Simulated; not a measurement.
# Bands by layer and vacuum level of trilayer T-CdBr2, part 3 of 4

How far below the vacuum do the levels of trilayer T-CdBr2 lie, and where along the normal do they sit? Spin–orbit coupling is left out of the bands unless a step names it.

DFT, LDA, plane-wave PAW, default files, scalar-relativistic (the session's first sound run).

So far, gap on the k-mesh (eV): step 2 (the crystal that the slab is cut from) 2.58.

### 4. Bands by layer (continued)

Peaks of A(k,E) at the labelled points: for each region the eleven nearest the zero at most, each over 6 % of that point's highest, and the highest may be left out; weight and spread sum the levels within three half widths or 0.3 eV, so near peaks share levels. Peaks of the spectral function, the first 40 of 73 rows:

```
point  weight on  E (eV)  A (1/eV)  weight near the peak  rms spread of levels (eV)
    K      total   -4.01     6.575                     3                      0.016
    K      total   -2.91     7.314                     6                      0.161
    K      total   -2.63     8.807                     9                      0.264
    K      total   -2.31     7.998                     6                      0.166
    K      total   -0.99     5.561                     4                       0.15
    K      total   -0.71     5.875                     6                      0.261
    K      total   -0.37      5.29                     4                       0.17
    K      total    4.37     5.851                     3                      0.048
    K        top   -3.99     1.315                 0.596                      0.002
    K        top   -2.63     2.225                 1.848                      0.236
    K        top   -2.31     1.592                 1.422                      0.162
    K        top   -0.71     1.676                 1.243                      0.213
    K        top    4.39     1.485                 0.699                      0.013
    K     middle   -4.03     2.175                 0.986                      0.007
    K     middle   -2.97     2.789                 1.533                      0.127
    K     middle   -2.31     2.829                  1.43                      0.116
    K     middle   -1.01     1.709                 0.756                      0.061
    K     middle   -0.37     2.033                 0.929                      0.058
    K     middle    4.29     1.855                 0.881                       0.02
    Γ      total   -4.03     2.642                     2                      0.167
    Γ      total   -3.71     2.819                     3                      0.302
    Γ      total   -3.31     2.576                     2                      0.203
    Γ      total   -1.81     2.602                     1                          0
    Γ      total   -0.63     11.85                     9                      0.206
    Γ      total   -0.09     11.64                     7                      0.142
    Γ      total    2.89     2.398                     1                          0
    Γ      total    3.45     2.474                     1                          0
    Γ      total    4.11     2.436                     1                          0
    Γ      total    5.13     6.185                     3                      0.034
    Γ      total    6.83     3.904                     2                      0.049
    Γ        top   -3.71     0.787                 0.677                      0.268
    Γ        top   -3.31     0.617                 0.551                      0.201
    Γ        top   -1.81     0.511                 0.196                          0
    Γ        top   -1.09     0.889                 0.839                      0.208
    Γ        top   -0.59     2.078                 1.502                      0.202
    Γ        top   -0.09     2.521                 1.432                      0.124
    Γ        top    2.89     0.474                 0.189                          0
    Γ        top    3.45     0.765                 0.328                          0
    Γ        top    4.11     0.485                 0.194                          0
    Γ        top    5.13     1.127                 0.542                      0.033
```

The DOS has structure finer than the step of the table below, so its rows give means over 1 eV, whole bins alone (the curve runs from -16.2 to 7.69 eV). Peaks (eV: height): total -13.6: 29.7, -6.9: 60.2, -4.0: 12.8, -0.2: 15.9; Br 4p -4.0: 8.24, -1.8: 11.4, -0.8: 12.9, -0.2: 15.0; Cd 4d -6.9: 57.7; Cd 5s -14.0: 0.770, -4.0: 3.60, 4.3: 5.47; Cd 5p* 6.0: 5.20, 6.9: 5.73, 7.5: 9.33.

* holds the states left over by the projection beside any projected weight of its own. Table of DOS by E, zero at the valence-band maximum; means over each step; values in states/eV/cell:

```
E (eV)    total    Br 4p    Cd 4d    Cd 5s   Cd 5p*    Br 4s
   -15   0.0239   7.8e-5        0  0.00528        0   0.0186
   -14     10.9   0.0779    0.209    0.508  0.00273     10.1
   -13     1.07  0.00582   0.0292  0.00583   2.6e-4     1.02
   -12        0        0        0        0        0        0
   -11        0        0        0        0        0        0
   -10        0        0        0        0        0        0
    -9        0        0        0        0        0        0
    -8  0.00606   3.7e-4  0.00567        0   1.0e-5        0
    -7     30.0     1.12     28.5   0.0464   0.0354    0.222
    -6   0.0342   5.2e-4   0.0331   1.2e-5   1.7e-5   5.3e-4
    -5   4.6e-4   3.0e-4        0   1.2e-4        0        0
    -4     5.92     3.82    0.230     1.58   0.0364    0.261
    -3     4.76     4.36    0.119   0.0941    0.143   0.0500
    -2     8.92     8.40    0.150   0.0594    0.272   0.0448
    -1     9.43     8.91    0.315   0.0295    0.156   0.0210
     0     6.96     6.55    0.340   0.0121   0.0501  0.00703
     1        0        0        0        0        0        0
     2        0        0        0        0        0        0
     3    0.190   0.0539   1.9e-4    0.105   0.0135   0.0177
     4     5.41     1.78  0.00449     2.93    0.513    0.187
     5    0.642    0.142   3.2e-4    0.211    0.274   0.0147
     6     3.74    0.109   9.5e-4   0.0798     3.54   0.0100
     7     5.61    0.139  0.00145   0.0434     5.42  0.00461
```

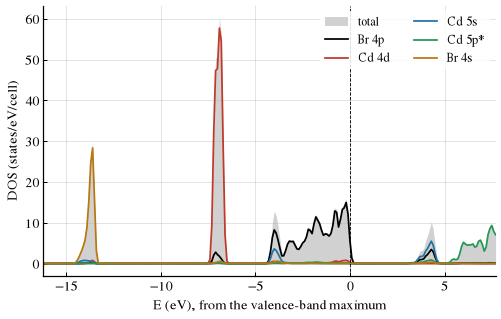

DOS, plotted against E.

This run's widths, added to any smearing of the DOS itself: Gaussian 0.35 eV, Lorentzian 0.1 eV plus 0.05 an eV of depth. Table of intensity by binding energy, zero at the valence-band maximum; values in % of the maximum within 13 eV:

```
binding energy (eV)  21.2 eV  60 eV  600 eV  1486.7 eV  8047.8 eV
                 -1     1.68  0.176   0.346      0.430      0.963
                  0     52.9   1.95    7.43       10.1       24.3
                  1     76.0   2.42    9.85       13.3       32.2
                  2     69.4   1.80    8.82       12.2       30.9
                  3     38.3   1.47    5.45       7.42       19.0
                  4     37.0   2.49    6.96       9.48       31.8
                  5     3.39   2.18    2.47       2.63       4.05
                  6     5.66   9.65    9.74       9.79       10.4
                  7     51.9   98.3    98.4       98.5       98.5
                  8     4.58   8.05    8.16       8.22       8.90
                  9     1.21   1.95    2.04       2.10       3.07
                 10    0.589  0.893    1.01       1.11       2.61
                 11    0.361  0.550   0.746      0.919       3.68
                 12        -  0.476   0.944       1.36       8.16
                 13        -   1.09    3.46       5.60       40.4
                 14        -   2.01    7.65       12.8       96.0
                 15        -  0.405    1.31       2.14       15.5
                 16        -  0.187   0.465      0.716       4.78
```

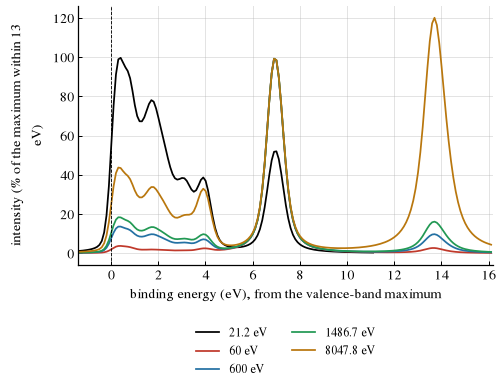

Intensity, plotted against binding energy.

Maxima picked by a test of local sharpness, so broad peaks and shoulders can be missing; peaks within 0.45 eV of a curve's cut are left out. Valence peaks, by row:

```
photon energy (eV)  binding energy (eV)  height (% of the maximum within 13 eV)  main shell  its share (%)
              21.2                6.982                                   52.43       Cd 4d          82.68
              21.2                3.882                                   38.64       Br 4p          97.84
              21.2                3.032                                   38.45       Br 4p          98.72
              21.2                1.732                                    78.2       Br 4p          99.38
              21.2               0.3824                                     100       Br 4p          98.89
                60                6.932                                     100       Cd 4d          99.82
               600                13.68                                   9.736       Br 4s          90.44
               600                6.932                                     100       Cd 4d          98.69
               600                3.932                                   7.139       Br 4p          60.56
               600                1.732                                   9.718       Br 4p           90.1
               600               0.3324                                   13.68       Br 4p          81.94
              1487                13.68                                   16.13       Br 4s          93.67
              1487                6.932                                     100       Cd 4d          98.03
              1487                3.932                                   9.751       Br 4p          63.62
              1487                1.732                                    13.4       Br 4p          92.16
              1487               0.3324                                   18.45       Br 4p          86.49
              8048                13.68                                   120.2       Br 4s          97.97
              8048                6.932                                     100       Cd 4d          92.03
              8048                3.932                                   32.98       Br 4p          48.55
              8048                1.732                                   33.89       Br 4p          92.99
              8048               0.3324                                   43.93       Br 4p          93.31
```

The planar mean, electrostatic potential oscillates, so the rows of the table below give means over windows of 2.5 Å about each position, cut where the curve ends. Its maxima inside the range that stand out by 2 % of the span (Å: eV): 9.1: -1.54, 10.5: -1.68, 12.8: 5.99, 15.0: -1.63, 16.4: -1.63, 18.6: 5.99, 20.9: -1.68, 22.2: -1.54. Its minima: 8.3: -7.26, 9.9: -3.63, 11.3: -7.34, 14.2: -7.28, 15.7: -3.67, 17.1: -7.28, 20.0: -7.34, 21.5: -3.63, 23.1: -7.26.

From the valence-band maximum. The planar mean, electrostatic potential by z; means over each step:

```
z (Å)  planar mean, electrostatic potential (eV)
  0.0                                       7.11
  2.5                                       7.11
  5.0                                       7.10
  7.5                                      0.876
 10.0                                      -3.12
 12.5                                       1.08
 15.0                                      -3.92
 17.5                                      -1.08
 20.0                                      -2.04
 22.5                                      -3.75
 25.0                                       6.37
 27.5                                       7.11
 30.0                                       7.11
```

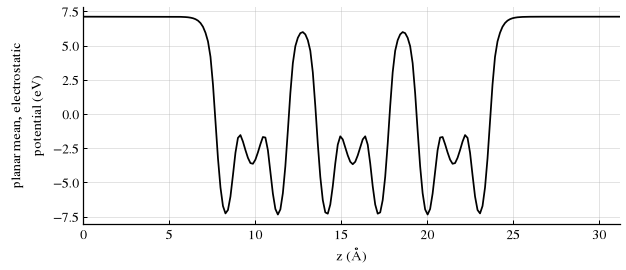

Planar mean, electrostatic potential, plotted against z.

The intensity has structure finer than the step of the table below, so its rows give means over 2 eV, whole bins alone (the curve runs from -16.2 to 1.39 eV). Peaks (eV: height): Br K-beta valence -1.2: 100.0; Br K-beta valence, E along x -1.3: 99.5; Br K-beta valence, E along y -1.3: 99.5; Br K-beta valence, E along z -1.1: 102; Br L3-N1 -13.7: 99.9.

Shapes are the site's partial DOS without matrix elements, which overweights lines from ligand s bands. The intensity by emission energy less the core level's binding energy, zero at the valence-band maximum; means over each step; values in % of the unpolarised maximum:

```
emission energy less the core level's binding energy (eV)  Br K-beta valence  Br K-beta valence, E along x  Br K-beta valence, E along y  Br K-beta valence, E along z  Br L3-N1
                                                      -14               2.23                          2.13                          2.13                          2.43      77.5
                                                      -12               3.07                          3.03                          3.03                          3.16      28.7
                                                      -10               5.04                          5.09                          5.09                          4.94      6.50
                                                       -8               10.6                          10.8                          10.8                          10.2      3.82
                                                       -6               20.9                          21.2                          21.2                          20.5      3.14
                                                       -4               52.2                          52.6                          52.6                          51.2      3.68
                                                       -2               91.1                          91.6                          91.6                          90.3      1.94
                                                        0               73.7                          72.1                          72.1                          76.9     0.866
```

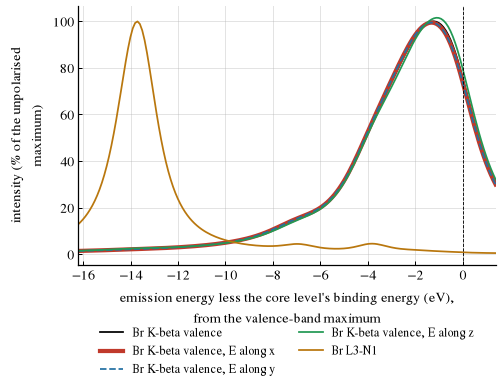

Intensity against emission energy less the core level's binding energy.

Recipe: projected DOS times atomic cross section and asymmetry factor (unpolarised light, 90° from the beam), occupied states only, Fermi edge at 77 K, a Lorentzian width of 0.1 eV growing by 0.05 eV per eV of binding energy, and a resolution of 0.35 eV. Each atom is damped by exp[−depth/(λ cos θ)], θ = 60° from the normal, λ from the universal curve. Curves are cut 10 eV under the photon energy, above any shell that the free atom's threshold puts out of reach, or at the lower edge of the window: 11.2 eV at 21.2 eV, 16.2 eV at 60 eV, 16.2 eV at 600 eV, 16.2 eV at 1486.7 eV and 16.2 eV at 8047.8 eV. A star in tables and legends marks shells that hold the states left over by the projection (0.9 % of the filled ones), a stand-in for orbitals that the files don't project on. Matrix elements of the solid and inelastic losses aren't modelled, nor non-dipole terms, which matter above 3 keV.

How the area divides among the shells (%):

```
shell  21.2 eV  60 eV  600 eV  1486.7 eV  8047.8 eV
Br 4s      0.0    2.5     8.9       13.4       44.8
Br 4p     85.0    3.0    20.0       24.7       27.3
Cd 5s      0.0    0.1     0.5        0.8        3.1
Cd 4d     14.9   94.4    70.6       61.1       24.7
```

Regions along c: top from 20.8 to 27.1 Å, middle from 13.3 to 18.0 Å.

States with weight above 0.08 nearest the zero at K of the zone, within the window kept, -4.2 to 6.9 eV (levels that the program groups as degenerate share a row):

```
E (eV)  weight, total  weight, top  weight, middle
 -2.98           2.00         0.29            1.02
 -2.86           1.00         0.14            0.29
 -2.66           1.00         0.24            0.02
 -2.62           2.00         0.63            0.20
 -2.31           1.00         0.11            0.62
 -2.30           2.00         0.44            0.58
 -1.01           2.00         0.32            0.72
 -0.73           1.00         0.35            0.01
 -0.69           1.00         0.34            0.02
 -0.37           2.00         0.24            0.90
```

States with weight above 0.08 nearest the zero at Γ of the zone, within the window kept, -4.2 to 6.9 eV (levels that the program groups as degenerate share a row):

```
E (eV)  weight, total  weight, top  weight, middle
 -1.82           1.00         0.20            0.32
 -1.11           1.00         0.28            0.07
 -0.76           2.00         0.14            1.13
 -0.66           2.00         0.42            0.09
 -0.55           2.00         0.38            0.73
 -0.44           1.00         0.15            0.38
 -0.19           2.00         0.42            0.94
 -0.08           2.00         0.60            0.05
  0.00           2.00         0.27            0.87
  2.89           1.00         0.19            0.35
```

States with weight above 0.08 nearest the zero at M of the zone, within the window kept, -4.2 to 6.9 eV (levels that the program groups as degenerate share a row):

```
E (eV)  weight, total  weight, top  weight, middle
 -1.87           1.00         0.09            0.56
 -1.73           1.00         0.27            0.23
 -1.70           1.00         0.26            0.02
 -1.55           1.00         0.20            0.38
 -0.77           1.00         0.17            0.35
 -0.51           1.00         0.18            0.46
 -0.41           1.00         0.28            0.09
 -0.34           1.00         0.16            0.41
 -0.28           1.00         0.28            0.02
 -0.10           1.00         0.13            0.46
```

The largest force component on a free atom is 0.091 eV/Å. The relaxation held a dispersion term that this run leaves out, so the two needn't agree; the term doesn't enter the levels.

The run (SCF, states at listed k-points, fields at the nuclei and DOS, LDA, CdBr2, 9 atoms, k-mesh 12×12×1, cutoff 420 eV) took 49 s on 2 threads of Arm Neoverse V1, shared host.

[end of part 3 of 4]

[Logs are printed without paths, hosts, clocks, repeated set-up lines and the standing remarks that a program may print on its own settings, such as how far it seeks lower states.]

[Hosts, paths, dates, database ids (printed as entryN), source tags and the programs' standing remarks are cut or masked in the printed files.]

[Maps of the electrostatic potential energy from the program leave out the sawtooth potential of an applied field or a dipole correction, so their vacuum need not be flat; work functions include it.]
